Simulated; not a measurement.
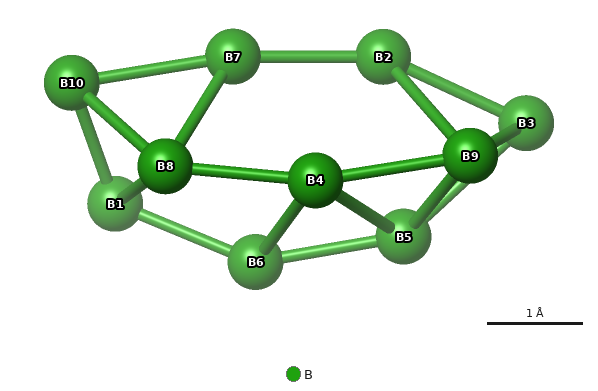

**Figure 1.** The structure (ball-and-stick view, seen at a tilt; atoms are numbered from 1 in the order of the input). Bond lengths as drawn: B–B 1.54 to 1.89 Å.

## Single-point calculation of B$_{10}$ (charge +1)

- system: B$_{10}$, charge +1, multiplicity 4
- method: UHF/STO-3G

The geometry comes from this level: PBE0-D4/def2-SVP.

## Input
```yaml
crystal:
  periodic: [false, false, false]
  atoms:
    - {symbol: B, position_ang: [-0.452284, -1.815003, -0.976566]}
    - {symbol: B, position_ang: [-0.700741, 1.237669, 0.094127]}
    - {symbol: B, position_ang: [0.357727, 2.470315, -0.260785]}
    - {symbol: B, position_ang: [0.712776, -0.025373, 0.802873]}
    - {symbol: B, position_ang: [0.962248, 0.902590, -0.778022]}
    - {symbol: B, position_ang: [0.663508, -0.640136, -0.959687]}
    - {symbol: B, position_ang: [-1.150620, -0.283468, 0.237608]}
    - {symbol: B, position_ang: [0.044401, -1.465287, 0.785548]}
    - {symbol: B, position_ang: [0.989524, 1.602137, 0.857045]}
    - {symbol: B, position_ang: [-1.426540, -1.983446, 0.197871]}
basis:
  gaussian: {orbitals: STO-3G}
total_charge: 1
magnetization: {spin_polarized: true, initial_magnetization: 3}
hamiltonian: {xc: hf}
scf: {omitted_lower_state_checks: [starts]}
output: {orbitals: {seedname: orbitals}}
```

Run on 4 threads of Arm Neoverse V1, 23 GiB of memory available, shared host.

Launched with:
```bash
dft run in.yaml --threads 4 --pin off --events-out ev --progress --plain --max-ram 6963MiB
```

## Log
```
Functional definition: HF
  name "HF"
  cite "Fock, Z. Phys. 61, 126 (1930) doi:10.1007/BF01340294"
  parent pbe
  exchange = exact_x
  correlation = 0
these checks for a lower state are left out or cut short: starts
678 factors; integrals over basis functions are off by at most 1.5e-4 eV
mean field evaluation 1: about -6603.8220 eV, gradient 1.9e1 eV
mean field evaluation 2: about -6604.0124 eV, gradient 1.9e1 eV
mean field evaluation 4: about -6610.7563 eV, gradient 3.7e0 eV
mean field evaluation 8: about -6611.0190 eV, gradient 3.5e-1 eV
mean field evaluation 16: about -6611.0404 eV, gradient 3.0e-5 eV
mean field -6611.04044821 eV, -242.9512553474 hartree, gradient 1.5e-5 eV, S^2 3.907856; 0 other end points of the search recorded, 0 dependent functions left out
reference -6611.04044821 eV, -242.9512553474 hartree; 26, 23 occupied and 24, 27 virtual orbitals, 678 factors
Total energy: -6611.04044821 eV, -242.9512553474 hartree
Checks for a lower state left out: starts
```

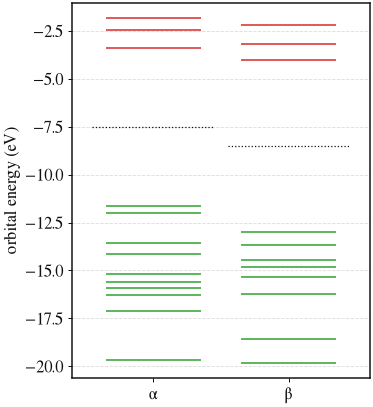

**Figure 2.** Orbital energies near the frontier for α and β spins; the dotted line parts filled from empty levels, and levels within 0.02 eV of each other stand side by side. α: highest filled −11.62 eV, lowest empty −3.42 eV, 8.20 eV apart; β: highest filled −13.00 eV, lowest empty −4.01 eV, 8.99 eV apart.

## Summary

| quantity | value |
| --- | --- |
| outcome | converged |
| total energy | −6611.0404 eV |
| ⟨S²⟩ | 3.908 |
| SCF solution under orbital rotations | stable |
| HOMO (either spin) | −11.62 eV |
| LUMO (either spin) | −4.01 eV |
| wall time | 0.55 s (CPU time 1.8 s) |
| peak memory | 0.17 GiB |
